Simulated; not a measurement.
# Mg2NCl: energies, forces and stress near the listed structure

A set of self-consistent runs on Mg2NCl under random distortions, further strains and shifts, distortions that keep the symmetry, other functionals, to map its energy surface near the listed cell.

Program: an electronic-structure code. Level of theory: DFT PBEsol, scalar-relativistic, plane waves, PAW. These are calculated values, not measurements.

### 1 The starting structure

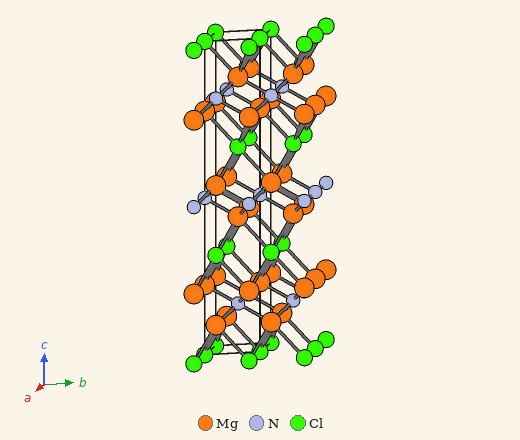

The starting structure, seen slightly off an axis (magnesium orange, nitrogen light blue, chlorine green). 2×2×1 cells are drawn. Atoms on the faces are drawn again on the opposite ones. The cell drawn here is the conventional one.

As a file:

```cif
data_structure
_symmetry_space_group_name_H-M 'P 1'
_symmetry_Int_Tables_number 1
_cell_length_a 6.3018
_cell_length_b 6.3018
_cell_length_c 6.3018
_cell_angle_alpha 30.558
_cell_angle_beta 30.558
_cell_angle_gamma 30.558
_cell_volume 57.35
loop_
_atom_site_label
_atom_site_type_symbol
_atom_site_fract_x
_atom_site_fract_y
_atom_site_fract_z
_atom_site_occupancy
Mg1 Mg 0.22282 0.22282 0.22282 1
Mg2 Mg 0.77719 0.77719 0.77719 1
N1 N 0.50000 0.50000 0.50000 1
Cl1 Cl 0.00000 0.00000 0.00000 1
```

The structure comes from the Materials Project (structure only).

### 2 Functional and cell changed: r2SCAN

Against the listed cell: strain xx, yy, zz, yz, xz, xy = +0.4, +0.4, +0.4, +0.0, +0.0, +0.0 %.

Contents of input.yaml:

```yaml
crystal:
  lattice:
    - [1.6677908759, 0.9628995111, 6.0287297713]
    - [-1.6677908759, 0.9628995111, 6.0287297713]
    - [0.0, -1.9257990223, 6.0287297713]
  atoms:
    - { symbol: Mg, position: [0.222815, 0.222815, 0.222815] }
    - { symbol: Mg, position: [0.777185, 0.777185, 0.777185] }
    - { symbol: "N", position: [0.5, 0.5, 0.5] }
    - { symbol: Cl, position: [0.0, 0.0, 0.0] }
basis:
  ecutwfc: 500
kpoints:
  mp_grid: { grid: [9, 9, 9] }
hamiltonian:
  xc: r2scan
scf:
  occupations: { method: gaussian, width: 0.02 }
output:
  forces: true
  stress: true
  eigenvalues: true
  populations: true
```

The run is started by

```sh
$ dft run input.yaml --threads 1 --pin off --max-ram 1331MiB --backend cpu --events-out ev --progress --plain --runs-dir out
```

The program printed, shortened:

```text
Warning: RAYON_NUM_THREADS=1 ignored (pool sized by the plan → 1); use --threads N
[...]
Pseudopotentials: kind: paw
Pseudopotential: Mg, paw, valence charge 10, recommended cutoff 500 eV (meta_gga), Mg.paw
Pseudopotential: N, paw, valence charge 5, recommended cutoff 500 eV (meta_gga), N.paw
Pseudopotential: Cl, paw, valence charge 7, recommended cutoff 500 eV (meta_gga), Cl.paw
Functional definition: r2SCAN
[...]
Crystal: 4 atoms, lattice volume = 58.090 Å³
Basis set: ecut = 500 eV, 1455 PW (Γ), FFT grids on a1−a3, a2−a3, a3, exchange–correlation on 100×100×192 points (64 copies of the dense FFT grid, shifted against one another)
Bands: 20, of which v1, the nominal top of the filled ones, is band 16 counted from 1 (15 counted from 0)
Symmetry: 12 space group operations
Space group: R-3m (ITA 166), of the structure as read, at distance tolerance 3.9e-5 Å
k-points: 85 of 729
[...]
SCF iter   1: F=—  HF=-5326.559699 eV  |F-HF|=—  |Δ(HF+E_count)|=         —  Δρ=8.82e-3  dr2=3.84e-2  dr2_τ=8.68e-2  ethr=1.77e-3  ⟨swp⟩=6.2  Hψ=8701  notcnv=0
[...]
SCF iter   7: F=-5326.646140 eV  HF=-5326.646140 eV  |F-HF|=2.80e-9  |Δ(HF+E_count)|=   2.53e-7  Δρ=4.73e-6  dr2=1.03e-8  dr2_τ=8.78e-10  ethr=3.13e-10  ⟨swp⟩=5.2  Hψ=6926  notcnv=0
[...]
SCF converged after 7 iterations
Free energy (F): -5326.646140 eV
[...]
E sigma→0 (E₀):  -5326.646140 eV
Fermi energy:    8.418160 eV
[...]
--- Forces (eV/Å), atoms counted from 1 ---
  atom   1  Mg    -0.00000000     0.00000000    -0.15664522
  atom   2  Mg    -0.00000000    -0.00000000     0.15664522
  atom   3  N      0.00000000     0.00000000    -0.00000000
  atom   4  Cl    -0.00000000     0.00000000     0.00000000
[...]
--- Stress (GPa, compression-positive) ---
       -3.667134       0.000000       0.000000
        0.000000      -3.667134      -0.000000
        0.000000      -0.000000      -3.300676
  P = ⅓ Tr σ = -3.5450 GPa (-35.450 kbar)
--- Band table (eV; the first three rows and the last of 85) ---
  k-point 0: bands = ["-70.2600", "-70.2518", "-35.4349", "-35.3834", "-35.3327", "-35.3327", "-35.3180", "-35.3180", "-10.2259", "-6.4552", "0.6256", "4.4492", "4.4492", "5.9692", "7.0053", "7.0053", "9.8309", "12.9767", "16.1980", "16.4048"]
[...]
--- Löwdin populations: 4 sites ---
  site symbol       q [e]
     0     Mg      8.5322
     1     Mg      8.5322
     2      N      6.8964
     3     Cl      7.7011
  spilling = 0.010569 (of n_electrons = 32.000000)
```

It took 27 s on 1 thread of an x86-64 CPU, shared host; peak memory 0.53 GiB.

By site:

```csv
atom,Löwdin electrons
Mg1,8.53
Mg2,8.53
N3,6.90
Cl4,7.70
```

The Löwdin counts miss 0.34 of the 32 electrons, which the atomic orbitals do not span, so they are no charges.

### 3 Changing settings: dispersion d3bjatm, eigensolver.kind davidson

input.yaml, as its differences from that of step 2:

```diff
@@ -16,8 +16,9 @@
   xc: r2scan
+  dispersion: d3bjatm
 scf:
   occupations: { method: gaussian, width: 0.02 }
+  eigensolver: { kind: davidson }
 output:
   forces: true
+  eigenvalues: true
   stress: true
-  eigenvalues: true
-  populations: true
```

The run is started by

```sh
$ dft run input.yaml --threads 1 --pin off --max-ram 1331MiB --backend cpu --events-out ev --progress --plain --runs-dir out
```

The program printed, shortened:

```text
Warning: RAYON_NUM_THREADS=1 ignored (pool sized by the plan → 1); use --threads N
[...]
Pseudopotentials: kind: paw
Pseudopotential: Mg, paw, valence charge 10, recommended cutoff 500 eV (meta_gga), Mg.paw
Pseudopotential: N, paw, valence charge 5, recommended cutoff 500 eV (meta_gga), N.paw
Pseudopotential: Cl, paw, valence charge 7, recommended cutoff 500 eV (meta_gga), Cl.paw
Functional definition: r2SCAN
[...]
Crystal: 4 atoms, lattice volume = 58.090 Å³
Basis set: ecut = 500 eV, 1455 PW (Γ), FFT grids on a1−a3, a2−a3, a3, exchange–correlation on 100×100×192 points (64 copies of the dense FFT grid, shifted against one another)
Bands: 20, of which v1, the nominal top of the filled ones, is band 16 counted from 1 (15 counted from 0)
Symmetry: 12 space group operations
Space group: R-3m (ITA 166), of the structure as read, at distance tolerance 3.9e-5 Å
k-points: 85 of 729
[...]
SCF converged after 7 iterations
Free energy (F): -5327.110070 eV
[...]
E sigma→0 (E₀):  -5327.110070 eV
Fermi energy:    8.418090 eV
[...]
--- Forces (eV/Å), atoms counted from 1 ---
  atom   1  Mg     0.00000000     0.00000000    -0.15597025
  atom   2  Mg     0.00000000    -0.00000000     0.15597025
  atom   3  N     -0.00000000     0.00000000     0.00000000
  atom   4  Cl    -0.00000000    -0.00000000    -0.00000000
[...]
--- Stress (GPa, compression-positive) ---
       -4.781319       0.000000      -0.000000
        0.000000      -4.781319      -0.000000
        0.000000      -0.000000      -4.404562
  P = ⅓ Tr σ = -4.6557 GPa (-46.557 kbar)
--- Band table (eV; the first three rows and the last of 85) ---
  k-point 0: bands = ["-70.2599", "-70.2517", "-35.4349", "-35.3833", "-35.3326", "-35.3326", "-35.3179", "-35.3179", "-10.2258", "-6.4553", "0.6256", "4.4492", "4.4492", "5.9691", "7.0052", "7.0052", "9.8309", "12.9767", "16.1980"]
[...]
```

Wall time 35 s (1 thread of an x86-64 CPU, shared host); peak memory 0.52 GiB.

| run | ending | energy change | pressure (GPa) | gap (eV) | force (eV/Å) | cycles | time |
| --- | --- | --- | --- | --- | --- | --- | --- |
| step 2 | converged | 0 | -3.5 | 2.83 | 0.16 | 7 | 27 s |
| variant | converged | -116.0 meV/atom (offset of the dispersion model) | -4.7 | 2.83 | 0.16 | 7 | 35 s |

Changing the dispersion term and solver moves the energy by -116.0 meV/atom, and the pressure goes from -3.5 to -4.7 GPa. The dispersion term adds attraction between atoms and pulls the pressure down.

### 4 A distortion of lower symmetry

The change: strain xx, yy, zz, yz, xz, xy = -2.2, -1.7, -7.9, +0.0, +0.0, -0.5 %; atoms moved by 0.10 Å root mean square, at most 0.14 Å.

Contents of input.yaml:

```yaml
crystal:
  lattice:
    - [1.6178939054, 0.9341016795, 5.5264680822]
    - [-1.630801769, 0.9491805324, 5.5276305488]
    - [0.0066047378, -1.8868839982, 5.5276245873]
  atoms:
    - { symbol: Mg, position: [0.1777998396, 0.2386724195, 0.2386724195] }
    - { symbol: Mg, position: [0.8222001604, 0.7613275805, 0.7613275805] }
    - { symbol: "N", position: [0.5, 0.5, 0.5] }
    - { symbol: Cl, position: [0.0, 0.0, 0.0] }
basis:
  ecutwfc: 420
kpoints:
  mp_grid: { grid: [9, 9, 9] }
hamiltonian:
  xc: pbesol
scf:
  occupations: { method: gaussian, width: 0.02 }
output:
  forces: true
  stress: true
  eigenvalues: true
```

The run is started by

```sh
$ dft run input.yaml --threads 1 --pin off --max-ram 1331MiB --backend cpu --events-out ev --progress --plain --runs-dir out
```

The program printed, shortened:

```text
Warning: crystal.lattice misses the space group found at crystal.symmetry.tolerance 1.0e-5 in a digit that the deck types, which is why this is a warning: making the lattice exact moves one of its numbers by a whole unit of that number's last typed decimal, or more. The operation that it [...]
Warning: RAYON_NUM_THREADS=1 ignored (pool sized by the plan → 1); use --threads N
[...]
Pseudopotentials: kind: paw
Pseudopotential: Mg, paw, valence charge 10, recommended cutoff 420 eV (normal), Mg.paw
Pseudopotential: N, paw, valence charge 5, recommended cutoff 420 eV (normal), N.paw
Pseudopotential: Cl, paw, valence charge 7, recommended cutoff 420 eV (normal), Cl.paw
Functional definition: PBEsol
[...]
Crystal: 4 atoms, lattice volume = 50.789 Å³
Basis set: ecut = 420 eV, 1019 PW (Γ), FFT grids on a1−a3, −a1+a2, a1, exchange–correlation on 48×48×80 points (8 copies of the dense FFT grid, shifted against one another)
Bands: 20, of which v1, the nominal top of the filled ones, is band 16 counted from 1 (15 counted from 0)
[...]
SCF iter   1: F=—  HF=-5267.694881 eV  |F-HF|=—  |Δ(HF+E_count)|=         —  Δρ=7.46e-3  dr2=3.03e-2  ethr=1.77e-3  ⟨swp⟩=6.1  Hψ=19826  notcnv=0
[...]
SCF iter   6: F=-5267.684030 eV  HF=-5267.684030 eV  |F-HF|=6.77e-10  |Δ(HF+E_count)|=   1.09e-8  Δρ=2.16e-6  dr2=8.24e-10  ethr=1.00e-10  ⟨swp⟩=2.4  Hψ=14804  notcnv=0
[...]
SCF converged after 6 iterations
Free energy (F): -5267.684030 eV
[...]
E sigma→0 (E₀):  -5267.684030 eV
Fermi energy:    9.898355 eV
[...]
--- Forces (eV/Å), atoms counted from 1 ---
  atom   1  Mg     1.24261070     0.71742180     2.48431333
  atom   2  Mg    -1.24261070    -0.71742180    -2.48431333
  atom   3  N     -0.00000000     0.00000000     0.00000000
  atom   4  Cl     0.00000000     0.00000000     0.00000000
[...]
--- Stress (GPa, compression-positive) ---
       11.190312       1.563150       5.989707
        1.563150       9.385342       3.458160
        5.989707       3.458160      19.437594
  P = ⅓ Tr σ = 13.3377 GPa (133.377 kbar)
--- Band table (eV; the first three rows and the last of 205) ---
  k-point 0: bands = ["-65.1750", "-65.1415", "-32.2431", "-32.1298", "-32.1189", "-32.0508", "-32.0495", "-32.0331", "-8.0004", "-4.6554", "2.0944", "6.3668", "6.5197", "7.8133", "7.9359", "8.0848", "11.7119", "13.9878", "17.8600", "18.0475"]
[...]
```

It took 17 s on 1 thread of an x86-64 CPU, shared host; peak memory 0.46 GiB.

### 5 A further run, with the input changed

input.yaml, as its differences from that of step 4:

```diff
@@ -18,5 +18,6 @@
   occupations: { method: gaussian, width: 0.02 }
+  max_iter: 1
 output:
   forces: true
+  eigenvalues: true
   stress: true
-  eigenvalues: true
```

The run is started by

```sh
$ dft run input.yaml --threads 1 --pin off --max-ram 1331MiB --backend cpu --events-out ev --progress --plain --runs-dir out
```

The program printed:

```text
Warning: crystal.lattice misses the space group found at crystal.symmetry.tolerance 1.0e-5 in a digit that the deck types, which is why this is a warning: making the lattice exact moves one of its numbers by a whole unit of that number's last typed decimal, or more. The operation that it misses by the most changes a squared length by the fraction 8.60e-6. The run uses the lattice that is a stretch of the typed one, with no rotation, onto the one that keeps every operation to a double's rounding (on a very oblique basis the stretch itself rounds by more); the deck's lattice vector that moved farthest moved by 1.19e-5 Å. To run the lattice as typed, set crystal.symmetry.tolerance under 8.59e-6, the least fraction by which an operation that the lattice misses changes a squared length (the same key also sets how far an atom may lie from its image, so lowering it can lose operations that the atoms keep only within it), or set crystal.symmetry.detect: false (a key that needs symmetry detection or time reversal refuses this as the deck is read). crystal.lattice made exact, in Å and degrees: [[1.6178981483352295, 0.9340943305117568, 5.526468082208542], [-1.6307946110278688, 0.9491715171366115, 5.527627462828599], [0.006608966254338098, -1.8868947048295301, 5.527627673294324]]. Pasted over the deck's crystal.lattice, beside positions in fractional coordinates, it runs the same cell (given as lengths and angles, that cell in the form's own orientation, a rigid turn of the misfit's size from the one run here, for which a checkpoint.post_process_only pass over this run's state can be refused: where this run relaxes nothing, give such a pass this deck's own crystal.lattice, as typed; behind a relaxation, as crystal.lattice, the state's own cell, identity.cell in its checkpoint.json), and a matrix so pasted ends this notice, except on a very skew basis of the lattice, where the rounding of the pasted numbers themselves can read as a misfit: the cell is then moved again, and that move is told again. The lattice as run is in this notice's lattice.as_run_ang field (Run.prep()["deck_notices"] in Python, the deck_notice line of an events file, deck_notices of dft run --dry-run=json, or deck_notices in record.json in the deck's checkpoint.write directory).
Warning: RAYON_NUM_THREADS=1 ignored (pool sized by the plan → 1); use --threads N
basis.fft_grid_basis auto: the FFT boxes are laid along the combinations [[1, 0, -1], [-1, 1, 0], [1, 0, 0]] of the cell's own vectors, 3.249, 3.249 and 5.834 Å long. The dense box has 24×24×40 points. Along the cell's own vectors, as sized, it would have 40×40×40, 2.78 times as many. basis.fft_grid_basis: typed keeps the cell's own vectors: state it where this run's energies or levels are differenced outside the engine with another run's, or held beside a run that keeps those vectors.
Engine: dft, x86_64-unknown-linux-gnu
Pseudopotentials: kind: paw
Pseudopotential: Mg, paw, valence charge 10, recommended cutoff 420 eV (normal), Mg.paw
Pseudopotential: N, paw, valence charge 5, recommended cutoff 420 eV (normal), N.paw
Pseudopotential: Cl, paw, valence charge 7, recommended cutoff 420 eV (normal), Cl.paw
Functional definition: PBEsol
  exchange = pbesol_x
  correlation = pbesol_c
Crystal: 4 atoms, lattice volume = 50.789 Å³
Basis set: ecut = 420 eV, 1019 PW (Γ), FFT grids on a1−a3, −a1+a2, a1, exchange–correlation on 48×48×80 points (8 copies of the dense FFT grid, shifted against one another)
Bands: 20, of which v1, the nominal top of the filled ones, is band 16 counted from 1 (15 counted from 0)
Symmetry: 4 space group operations
Space group: C2/m (ITA 12), of the structure as read, at distance tolerance 3.7e-5 Å
k-points: 205 of 729
Non-local potential: Mg, projectors of the file, l = 0: 3, l = 1: 2, l = 2: 1
Non-local potential: N, projectors of the file, l = 0: 2, l = 1: 2, l = 2: 1
Non-local potential: Cl, projectors of the file, l = 0: 2, l = 1: 2, l = 2: 2
PAW form: soft (Blöchl's): semilocal exchange-correlation on the pseudo side does not see the compensation charge
PAW frozen core: Mg, regenerated for the run's functional, and the local potential with it (the file was generated under x = pbe(κ = 0.804, μ = 0.2195149727645171), c = pbe(β = 0.06672455060314922))
PAW frozen core: N, regenerated for the run's functional, and the local potential with it (the file was generated under x = pbe(κ = 0.804, μ = 0.2195149727645171), c = pbe(β = 0.06672455060314922))
PAW frozen core: Cl, regenerated for the run's functional, and the local potential with it (the file was generated under x = pbe(κ = 0.804, μ = 0.2195149727645171), c = pbe(β = 0.06672455060314922))
PAW one-centre angular grid: Mg, 110 points (default); XC on 64 Gauss nodes
PAW one-centre angular grid: N, 110 points (default); XC on 64 Gauss nodes
PAW one-centre angular grid: Cl, 110 points (default); XC on 64 Gauss nodes
Initial density: superposition of atomic densities (neutral atoms: chi_scale 0, normalization atom), corrected by the library's trained network
Initial wavefunctions: pseudopotential atomic-orbital guess
Functional: x = pbesol(κ = 0.804, μ = 0.12345679012345678), c = pbesol(β = 0.046)
SCF iter   1: F=—  HF=-5267.694311 eV  |F-HF|=—  |Δ(HF+E_count)|=         —  Δρ=7.60e-3  dr2=3.15e-2  ethr=1.77e-3  ⟨swp⟩=4.4  Hψ=40462  notcnv=0
preconditioner: auto → none  [insulator: Δε(μ)=3.587 eV  Ē_g=12.378 eV  σ=0.020 eV  W_gap=1.00  n_scr=16 (ndim 8)  ℏωp=20.8 eV  f_vac=0.000  D(μ)=0.00/eV (n_scr^D=0)  ε∞_Penn≈3.8]
Error: did not converge after 1 iterations: dr2 = 3.15e-2 (threshold 1.00e-7), under the density mixer `msr1`, which `scf.mixing.algorithm: auto` chose by the deck's other keys (type `scf.mixing.algorithm: msr1` to keep it); raise `scf.max_iter`, which need not help a stalled SCF, or adjust the mixing (`scf.mixing`) or, under a smearing, its width (`scf.occupations.width`, in either direction: another width is another result); this SCF holds its density and magnetisation to the symmetry operations that it keeps, and cannot end on a state that breaks one of them: if the state sought breaks one, re-run with `crystal.symmetry.detect: false`, without `crystal.symmetry.time_reversal: true`, on a non-collinear deck whose state breaks time reversal, with `crystal.symmetry.time_reversal: false` beside it (there exact exchange or a DFT+U term alone can polarise the run; a magnetic state wants starting moments), where the deck allows it (that run may end on another state, and need not converge either); this run sums exchange and correlation on more points than the dense box has (`basis.xc_grid`), where a deck that converges on the dense box may not converge: try another level (where the key is left out runs that use forces, runs that use the stress, dielectric runs by a finite field, finite-displacement phonons, runs of phonons.displacement_patterns under a GGA or a meta-GGA, phonons by method: dfpt, dielectric runs by the response, runs on support functions, runs on PAW files under a meta-GGA or a hybrid on one, runs at kind: all_electron or under a hybrid on a GGA, runs under a text's formulas of a gradient, and runs on PAW files that evaluate rPW86 or Becke's exchange or LYP's correlation can take a finer level, which can go by the root key accuracy; a number is taken as typed), or, where it is served, `1`, the dense box, on which forces and the stress change with where the atoms sit on the grid; a lower level also moves a field's Born charges, by the response (dielectric, § Limitations, in the input reference) or by a finite field; under a meta-GGA, try another mixer (`scf.mixing.algorithm: anderson` or `broyden`); mind that the stability of the state on which such a run converges can go unchecked at the default of `scf.lower_state_search`; see `basis.xc_grid`, Limitations — the other mixer that `auto` picks from is left to try (`scf.mixing.algorithm: broyden`); it can need more iterations, either can converge an SCF that the other leaves open, and the two can end on different states; the input reference at `scf.mixing.algorithm` says more, and from which start to try it
```

It took 7.5 s on 1 thread of an x86-64 CPU, shared host; peak memory 0.42 GiB.

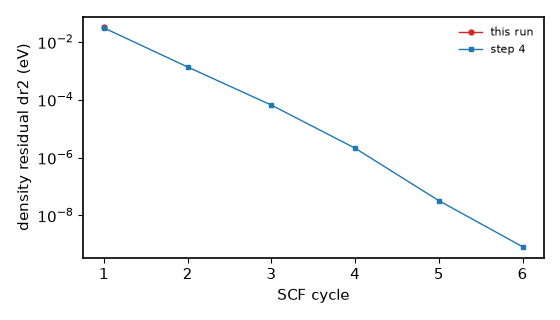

Residual by cycle in both runs.

### 6 Diagnosis

The SCF did not converge in 1 cycle. The density residual dr2 stood at 0.0315 eV (threshold 1.0e-7). Its numbers are not properties of the system.

The suspect setting: scf.max_iter is 1. The limit on iterations ended the loop before it was done.

Fix: delete scf.max_iter (the default then holds).

### 7 Forces of step 4

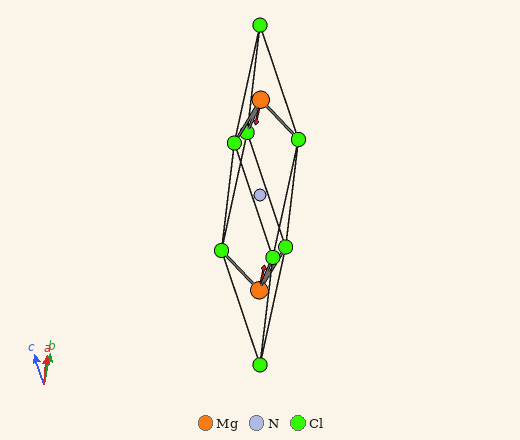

The distorted cell with the forces as red arrows; the longest stands for 2.87 eV/Å.

[end of part 1 of 2]
